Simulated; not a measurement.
**Geometry relaxation of NiSi₂ (part 1 of 2)**

The run: geometry relaxation of NiSi₂ (slab, 6 atoms in the cell). Method and program: DFT PBE, scalar-relativistic, plane waves, PAW, PAW set soft_1, no spin polarisation.

The structure derives from an entry of the Crystallography Open Database. The input holds or restrains some coordinates. Forces given for the steps count only the free coordinates.

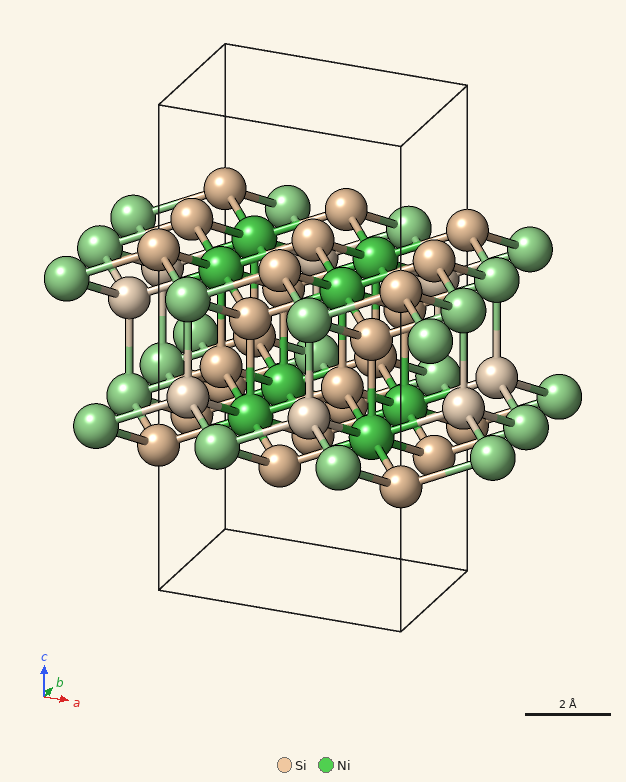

Fig. 1: The structure as given in the input (ball-and-stick view of the 2 × 2 repeat of the cell, with the vacuum cut short, seen slightly off an axis; neighbours outside the cell are drawn fainter). An atom can appear more than once, as a periodic image. Near neighbours in the periodic cell (some may lie outside the picture): Si has 3 Ni at 2.36 Å; Ni has 7 Si at 2.36 Å; Si has 4 Ni at 2.36 Å.

**Results in brief**

- outcome: converged under the restraints of the input
- electrons treated: 52
- free energy: −14223.0962 eV
- work function, top face: 4.56 eV
- work function, bottom face: 4.56 eV
- Fermi energy: 1.171 eV
- gap on the k-point mesh: none (metallic)
- final volume: 240.42 Å³
- work function (upper face): 4.56 eV
- largest force (length of the vector) at the end, held atoms and coordinates included: 0.711 eV/Å
- hardware: 2 threads of Arm Neoverse V1, 24 GiB of memory available, shared host
- wall time: 20 s (CPU time 39 s)
- peak memory: 0.46 GiB

The run has no spin polarisation, so a magnetic state may lie lower.

**Input file**
```yaml
crystal:
  lattice:
    - [3.851238195, 0.0, 0.0]
    - [-1.9256190975, 3.3352701129, 0.0]
    - [0.0, 0.0, 18.7167842278]
  atoms:
    - { symbol: Si, position: [0.0, 0.0, 0.37399587] }
    - { symbol: Ni, position: [0.6666666667, 0.3333333333, 0.4159972466] }
    - { symbol: Si, position: [0.3333333333, 0.6666666667, 0.4579986233] }
    - { symbol: Si, position: [0.6666666667, 0.3333333333, 0.5420013767] }
    - { symbol: Ni, position: [0.3333333333, 0.6666666667, 0.5840027534] }
    - { symbol: Si, position: [0.0, 0.0, 0.62600413] }
basis:
  ecutwfc: 420
kpoints:
  mp_grid: { grid: [9, 9, 1] }
hamiltonian:
  xc: pbe
  pseudopotentials: { kind: paw, paw: { folder: soft_1 } }
scf:
  occupations: { method: gaussian, width: 0.1 }
output:
  forces: true
  eigenvalues: true
relax:
  adjacent_minimum: "off"
  f_tol: 0.03
  max_steps: 50
  constraints: [{ sites: [0, 1, 2] }]
efield:
  axis: 3
  dipole_correction: true
  ramp_width: 0.04
```

Launch command:
```bash
dft run input.yaml --threads 2 --pin off --max-ram 6144MiB --backend cpu --events-out ev --progress --plain --runs-dir out
```

**What the program printed**
```
Engine: dft, aarch64-unknown-linux-gnu
Pseudopotentials: kind: paw
Pseudopotential: Si, paw, valence charge 4, recommended cutoff 420 eV (normal), [file]
Pseudopotential: Ni, paw, valence charge 18, recommended cutoff 420 eV (normal), [file]
Functional definition: PBE
  parameter kappa = 0.804
  parameter beta = 0.06672455060314922
  exchange = pbe_x(kappa = kappa, mu = beta*pi^2/3)
  correlation = pbe_c(beta = beta)
Crystal: 6 atoms, lattice volume = 240.416 Å³
Basis set: ecut = 420 eV, 4683 PW (Γ), exchange–correlation on 54×54×256 points (8 copies of the dense FFT grid, shifted against one another)
Bands: 32, of which v1, the nominal top of the filled ones, is band 26 counted from 1 (25 counted from 0)
Symmetry: 6 space group operations
k-points: 12 of 81 (time reversal used)
Non-local potential: Si, projectors of the file, l = 0: 2, l = 1: 2, l = 2: 1
Non-local potential: Ni, projectors of the file, l = 0: 3, l = 1: 2, l = 2: 3, l = 3: 1
PAW form: soft (Blöchl's): semilocal exchange-correlation on the pseudo side does not see the compensation charge
PAW one-centre angular grid: Si, 110 points (default); XC on 64 Gauss nodes
PAW one-centre angular grid: Ni, 590 points (default); XC on 64 Gauss nodes
Initial density: superposition of atomic densities (neutral atoms: chi_scale 0, normalization atom)
Initial wavefunctions: pseudopotential atomic-orbital guess
Functional: x = pbe(κ = 0.804, μ = 0.2195149727645171), c = pbe(β = 0.06672455060314922)
SCF iter   1: F=—  HF=-14226.060181 eV  |F-HF|=—  |Δ(HF+E_count)|=         —  Δρ=7.35e-2  dr2=1.88e1  ethr=3.10e-3  p=0.000 e·Å  D=4.80e-14 V/Å  ΔV_dip=-0.00 eV  dr2_dipole=2.30e-7  V_vac-E_F(+/−)=7.11/7.11 eV  ⟨swp⟩=10.0  Hψ=2281  notcnv=0
efield: sawtooth ramp at fractional position 0.9800 (placed from the atoms, in the widest stretch of the axis that holds none; the zero of the levels goes with the place), width 0.0400; the density the first Hamiltonian is built on has a dipole p = 0.000 e·Å; the dipole correction subtracts the counter field D = 4.80e-14 V/Å, which shifts the + side's vacuum level by -0.00 eV against the − side's; the planar-averaged density in the ramp window peaks in size at 5.2e-7 e/Å³
preconditioner: auto → LDOS  [metal: Δε(μ)=0.082 eV  Ē_g=7.304 eV  σ=0.100 eV  W_gap=0.40  n_scr=42 (ndim 8)  ℏωp=14.4 eV  f_vac=0.551  D(μ)=2.63/eV (n_scr^D=8)  β→1.0]
SCF iter   2: F=—  HF=-14223.448798 eV  |F-HF|=—  |Δ(HF+E_count)|=    2.61e0  Δρ=5.93e-2  dr2=5.18e0  ethr=3.10e-3  p=0.000 e·Å  D=6.26e-6 V/Å  ΔV_dip=-0.00 eV  dr2_dipole=4.34e-9  V_vac-E_F(+/−)=4.60/4.60 eV  ⟨swp⟩=4.9  Hψ=1115  notcnv=0  defer=17
SCF iter   3: F=—  HF=-14223.464678 eV  |F-HF|=—  |Δ(HF+E_count)|=   1.59e-2  Δρ=4.77e-2  dr2=3.37e0  ethr=3.10e-3  p=-0.000 e·Å  D=-3.08e-6 V/Å  ΔV_dip=0.00 eV  dr2_dipole=5.43e-8  V_vac-E_F(+/−)=5.00/5.00 eV  ⟨swp⟩=2.8  Hψ=867  notcnv=0  defer=17
SCF iter   4: F=—  HF=-14223.100099 eV  |F-HF|=—  |Δ(HF+E_count)|=   3.65e-1  Δρ=1.73e-2  dr2=4.87e-1  ethr=3.10e-3  p=-0.000 e·Å  D=-3.32e-6 V/Å  ΔV_dip=0.00 eV  dr2_dipole=1.81e-8  V_vac-E_F(+/−)=4.81/4.81 eV  ⟨swp⟩=2.6  Hψ=657  notcnv=0  defer=17
SCF iter   5: F=—  HF=-14223.054257 eV  |F-HF|=—  |Δ(HF+E_count)|=   4.58e-2  Δρ=4.86e-3  dr2=3.92e-2  ethr=9.37e-4  p=-0.000 e·Å  D=-5.12e-6 V/Å  ΔV_dip=0.00 eV  dr2_dipole=1.96e-10  V_vac-E_F(+/−)=4.66/4.66 eV  ⟨swp⟩=2.2  Hψ=471  notcnv=0  defer=17
SCF iter   6: F=—  HF=-14223.050831 eV  |F-HF|=—  |Δ(HF+E_count)|=   3.43e-3  Δρ=5.78e-4  dr2=6.59e-4  ethr=7.53e-5  p=-0.000 e·Å  D=-6.45e-7 V/Å  ΔV_dip=0.00 eV  dr2_dipole=4.17e-10  V_vac-E_F(+/−)=4.58/4.58 eV  ⟨swp⟩=2.2  Hψ=534  notcnv=0  defer=17
SCF iter   7: F=—  HF=-14223.050762 eV  |F-HF|=—  |Δ(HF+E_count)|=   6.88e-5  Δρ=1.77e-4  dr2=6.11e-5  ethr=1.27e-6  p=-0.000 e·Å  D=-1.10e-6 V/Å  ΔV_dip=0.00 eV  dr2_dipole=6.96e-11  V_vac-E_F(+/−)=4.57/4.57 eV  ⟨swp⟩=2.4  Hψ=731  notcnv=0  defer=17
SCF iter   8: F=-14223.050772 eV  HF=-14223.050777 eV  |F-HF|=5.02e-6  |Δ(HF+E_count)|=   1.47e-5  Δρ=7.37e-5  dr2=8.86e-6  ethr=4.33e-8  p=-0.000 e·Å  D=-7.54e-7 V/Å  ΔV_dip=0.00 eV  dr2_dipole=5.16e-10  V_vac-E_F(+/−)=4.56/4.56 eV  ⟨swp⟩=15.3  Hψ=2315  notcnv=0
SCF 1 converged in 8 iterations: F = -14223.050772 eV  dr2 = 8.86e-6
  greatest PAW one-centre occupation: 1.000 electrons in one spin orbital (limit 2), on the Ni atom at site 1 (counted from 0), in its partial waves of l = 1
relax step   1: F+E_penalty+E_count = -14223.05077209 eV  Δ(F+E_penalty+E_count) = +0.000e0 eV  max|allowed force component| = 6.227e-1 eV/Å  Δτ_max = 0.0000 Å  (8 SCF iters, dr2 threshold 2.25e-5 eV, accepted)
Initial density: handed on by an earlier stage of this run
Initial wavefunctions: those handed on with the density
iter 1 solved again at ethr=6.61e-5 eV; its pass at ethr=3.10e-3 eV (dr2=3.44e-2 eV) is discarded
SCF iter   1: F=—  HF=-14223.093837 eV  |F-HF|=—  |Δ(HF+E_count)|=         —  Δρ=2.86e-3  dr2=3.25e-2  ethr=6.61e-5  p=-0.000 e·Å  D=-8.31e-7 V/Å  ΔV_dip=0.00 eV  dr2_dipole=7.31e-3  V_vac-E_F(+/−)=4.53/4.53 eV  ⟨swp⟩=2.0  Hψ=1598  notcnv=0  defer=16
efield: sawtooth ramp at fractional position 0.9800 (handed on by an earlier solve), width 0.0400; the density the first Hamiltonian is built on has a dipole p = -0.000 e·Å; the dipole correction subtracts the counter field D = -8.31e-7 V/Å, which shifts the + side's vacuum level by +0.00 eV against the − side's; the planar-averaged density in the ramp window peaks in size at 3.2e-6 e/Å³
preconditioner: auto → LDOS  [metal: Δε(μ)=0.089 eV  Ē_g=6.523 eV  σ=0.100 eV  W_gap=0.46  n_scr=42 (ndim 8)  ℏωp=14.4 eV  f_vac=0.571  D(μ)=3.98/eV (n_scr^D=10)  β→1.0]
SCF iter   2: F=—  HF=-14223.092911 eV  |F-HF|=—  |Δ(HF+E_count)|=   9.27e-4  Δρ=2.43e-3  dr2=1.28e-2  ethr=6.25e-5  p=-0.000 e·Å  D=-2.27e-4 V/Å  ΔV_dip=0.00 eV  dr2_dipole=1.12e-3  V_vac-E_F(+/−)=4.55/4.54 eV  ⟨swp⟩=2.2  Hψ=588  notcnv=0  defer=16
SCF iter   3: F=—  HF=-14223.091874 eV  |F-HF|=—  |Δ(HF+E_count)|=   1.04e-3  Δρ=1.60e-3  dr2=4.77e-3  ethr=2.47e-5  p=-0.001 e·Å  D=-4.49e-4 V/Å  ΔV_dip=0.01 eV  dr2_dipole=5.38e-4  V_vac-E_F(+/−)=4.56/4.55 eV  ⟨swp⟩=2.0  Hψ=571  notcnv=0  defer=16
SCF iter   4: F=—  HF=-14223.091481 eV  |F-HF|=—  |Δ(HF+E_count)|=   3.93e-4  Δρ=2.45e-4  dr2=5.22e-4  ethr=9.17e-6  p=-0.001 e·Å  D=-4.92e-4 V/Å  ΔV_dip=0.01 eV  dr2_dipole=1.75e-4  V_vac-E_F(+/−)=4.56/4.55 eV  ⟨swp⟩=2.5  Hψ=540  notcnv=0  defer=16
SCF iter   5: F=—  HF=-14223.091466 eV  |F-HF|=—  |Δ(HF+E_count)|=   1.51e-5  Δρ=9.24e-5  dr2=7.73e-5  ethr=1.00e-6  p=-0.001 e·Å  D=-4.44e-4 V/Å  ΔV_dip=0.01 eV  dr2_dipole=3.04e-5  V_vac-E_F(+/−)=4.56/4.55 eV  ⟨swp⟩=2.1  Hψ=561  notcnv=0  defer=16
SCF iter   6: F=-14223.091451 eV  HF=-14223.091469 eV  |F-HF|=1.82e-5  |Δ(HF+E_count)|=   3.12e-6  Δρ=7.56e-5  dr2=1.77e-5  ethr=4.66e-8  p=-0.000 e·Å  D=-3.74e-4 V/Å  ΔV_dip=0.01 eV  dr2_dipole=4.24e-6  V_vac-E_F(+/−)=4.56/4.56 eV  ⟨swp⟩=13.4  Hψ=2013  notcnv=0
SCF 2 converged in 6 iterations: F = -14223.091451 eV  dr2 = 1.77e-5
relax step   2: F+E_penalty+E_count = -14223.09145115 eV  Δ(F+E_penalty+E_count) = -4.068e-2 eV  max|allowed force component| = 2.019e-1 eV/Å  Δτ_max = 0.0929 Å  (6 SCF iters, dr2 threshold 2.42e-5 eV, accepted)
SCF iter   1: F=—  HF=-14223.097143 eV  |F-HF|=—  |Δ(HF+E_count)|=         —  Δρ=1.42e-3  dr2=8.66e-3  ethr=1.33e-4  p=-0.000 e·Å  D=-3.74e-4 V/Å  ΔV_dip=0.01 eV  dr2_dipole=1.94e-3  V_vac-E_F(+/−)=4.55/4.54 eV  ⟨swp⟩=3.1  Hψ=884  notcnv=0  defer=16
efield: sawtooth ramp at fractional position 0.9800 (handed on by an earlier solve), width 0.0400; the density the first Hamiltonian is built on has a dipole p = -0.000 e·Å; the dipole correction subtracts the counter field D = -3.74e-4 V/Å, which shifts the + side's vacuum level by +0.01 eV against the − side's; the planar-averaged density in the ramp window peaks in size at 4.5e-6 e/Å³
preconditioner: auto → LDOS  [metal: Δε(μ)=0.055 eV  Ē_g=6.557 eV  σ=0.100 eV  W_gap=0.28  n_scr=42 (ndim 8)  ℏωp=14.4 eV  f_vac=0.572  D(μ)=4.19/eV (n_scr^D=10)  β→1.0]
SCF iter   2: F=—  HF=-14223.096466 eV  |F-HF|=—  |Δ(HF+E_count)|=   6.77e-4  Δρ=1.14e-3  dr2=2.79e-3  ethr=1.66e-5  p=-0.000 e·Å  D=-3.41e-4 V/Å  ΔV_dip=0.01 eV  dr2_dipole=2.03e-4  V_vac-E_F(+/−)=4.55/4.55 eV  ⟨swp⟩=2.0  Hψ=685  notcnv=0  defer=16
SCF iter   3: F=—  HF=-14223.096285 eV  |F-HF|=—  |Δ(HF+E_count)|=   1.81e-4  Δρ=7.77e-4  dr2=1.17e-3  ethr=5.36e-6  p=-0.001 e·Å  D=-5.23e-4 V/Å  ΔV_dip=0.01 eV  dr2_dipole=1.32e-4  V_vac-E_F(+/−)=4.56/4.55 eV  ⟨swp⟩=2.0  Hψ=550  notcnv=0  defer=16
SCF iter   4: F=—  HF=-14223.096242 eV  |F-HF|=—  |Δ(HF+E_count)|=   4.36e-5  Δρ=1.16e-4  dr2=1.38e-4  ethr=2.25e-6  p=-0.001 e·Å  D=-5.83e-4 V/Å  ΔV_dip=0.01 eV  dr2_dipole=4.47e-5  V_vac-E_F(+/−)=4.56/4.55 eV  ⟨swp⟩=2.3  Hψ=523  notcnv=0  defer=16
SCF iter   5: F=—  HF=-14223.096239 eV  |F-HF|=—  |Δ(HF+E_count)|=   2.42e-6  Δρ=4.14e-5  dr2=2.25e-5  ethr=2.65e-7  p=-0.001 e·Å  D=-5.75e-4 V/Å  ΔV_dip=0.01 eV  dr2_dipole=9.09e-6  V_vac-E_F(+/−)=4.56/4.55 eV  ⟨swp⟩=2.2  Hψ=531  notcnv=0  defer=16
SCF iter   6: F=—  HF=-14223.096241 eV  |F-HF|=—  |Δ(HF+E_count)|=   1.36e-6  Δρ=3.12e-5  dr2=3.69e-6  ethr=4.32e-8  p=-0.001 e·Å  D=-5.47e-4 V/Å  ΔV_dip=0.01 eV  dr2_dipole=9.99e-7  V_vac-E_F(+/−)=4.56/4.55 eV  ⟨swp⟩=1.5  Hψ=422  notcnv=0  defer=16
SCF iter   7: F=-14223.096241 eV  HF=-14223.096241 eV  |F-HF|=5.11e-7  |Δ(HF+E_count)|=   6.53e-8  Δρ=8.82e-6  dr2=2.22e-7  ethr=4.90e-9  p=-0.001 e·Å  D=-5.31e-4 V/Å  ΔV_dip=0.01 eV  dr2_dipole=5.61e-8  V_vac-E_F(+/−)=4.56/4.55 eV  ⟨swp⟩=12.7  Hψ=1976  notcnv=0
SCF 3 converged in 7 iterations: F = -14223.096241 eV  dr2 = 2.22e-7
  greatest PAW one-centre occupation: 1.000 electrons in one spin orbital (limit 2), on the Ni atom at site 4 (counted from 0), in its partial waves of l = 1
relax step   3: F+E_penalty+E_count = -14223.09624101 eV  Δ(F+E_penalty+E_count) = -4.790e-3 eV  max|allowed force component| = 1.235e-2 eV/Å  Δτ_max = 0.0425 Å  (7 SCF iters, dr2 threshold 2.55e-6 eV, accepted)
iter 1 solved again at ethr=4.64e-10 eV; its pass at ethr=3.10e-3 eV (dr2=2.41e-7 eV) is discarded
```
